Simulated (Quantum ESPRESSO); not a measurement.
The system is HfO2, space group Fm-3m.

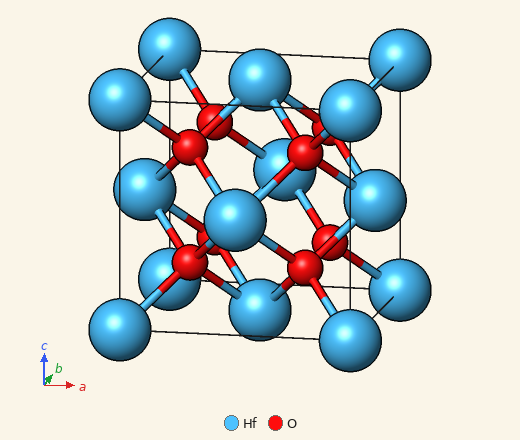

The structure (hafnium blue, oxygen red). Some periodic images of atoms are drawn too.

```xyz
3
Lattice="-2.5109 0.0000 2.5109 0.0000 2.5109 2.5109 -2.5109 2.5109 0.0000" Properties=species:S:1:pos:R:3 pbc="T T T"
Hf    0.0000    0.0000    0.0000
O    -3.7663    3.7663    3.7663
O    -1.2554    1.2554    1.2554
```

Level of theory: DFT PBEsol, scalar-relativistic, plane waves, PseudoDojo norm-conserving pseudopotentials, in Quantum ESPRESSO 7.5. Run with cutoff 92 Ry, 8×8×8 k-mesh, fixed occupations, acoustic sum rule “simple”.

Degenerate modes summed, no LO-TO term.

Question: Predict the infrared spectrum.

3 atoms give 6 optical modes at Γ; symmetry groups them and decides which can show, and 1 distinct line is stronger than 1 % of the strongest. The crystal has an inversion centre, so only odd (u) modes absorb infrared light. The infrared spectrum is led by the line at 237 cm⁻¹ (T1u).

Lines of the infrared spectrum (strongest = 100):

| position (cm⁻¹) | lines merged | label | IR intensity, relative |
| --- | --- | --- | --- |
| 237 | 3 | T1u | 100 |
| 586 | 3 | T2g | 0.0 |

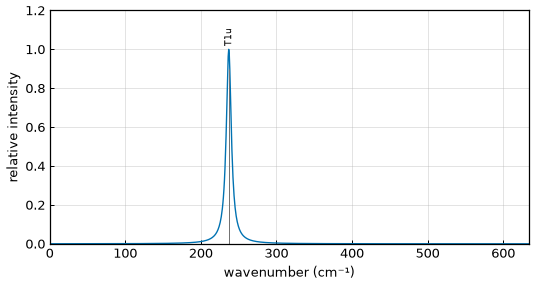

The infrared spectrum, broadened with Lorentzians of width 8 cm⁻¹; bars mark the lines.

Wall times in the study that this comes from, which may hold more runs than are used here (PBEsol, HfO2, 3 atoms, k-mesh 8×8×8, cutoff 92 Ry), on shared hosts:

| program | run | hardware | wall time |
| --- | --- | --- | --- |
| Quantum ESPRESSO's pw.x | SCF | 4 MPI ranks of Arm Neoverse V2 | 18 s |
| Quantum ESPRESSO's ph.x | phonons by linear response | 4 MPI ranks of Arm Neoverse V2 | 4.2 min |
| Quantum ESPRESSO's dynmat.x | zone-centre modes, IR and Raman | 1 thread of Arm Neoverse V2 | 0.45 s |

Each time is that of one step. Some steps read the files of earlier runs, which need not all be listed here.

[Host names and launcher messages were left out of these logs when they were recorded.]

[Logs are printed without paths, hosts, clocks, repeated set-up lines and the standing remarks that a program may print on its own settings, such as how far it seeks lower states.]

[Hosts, paths, dates, database ids (printed as entryN), source tags and the programs' standing remarks are cut or masked in the printed files.]
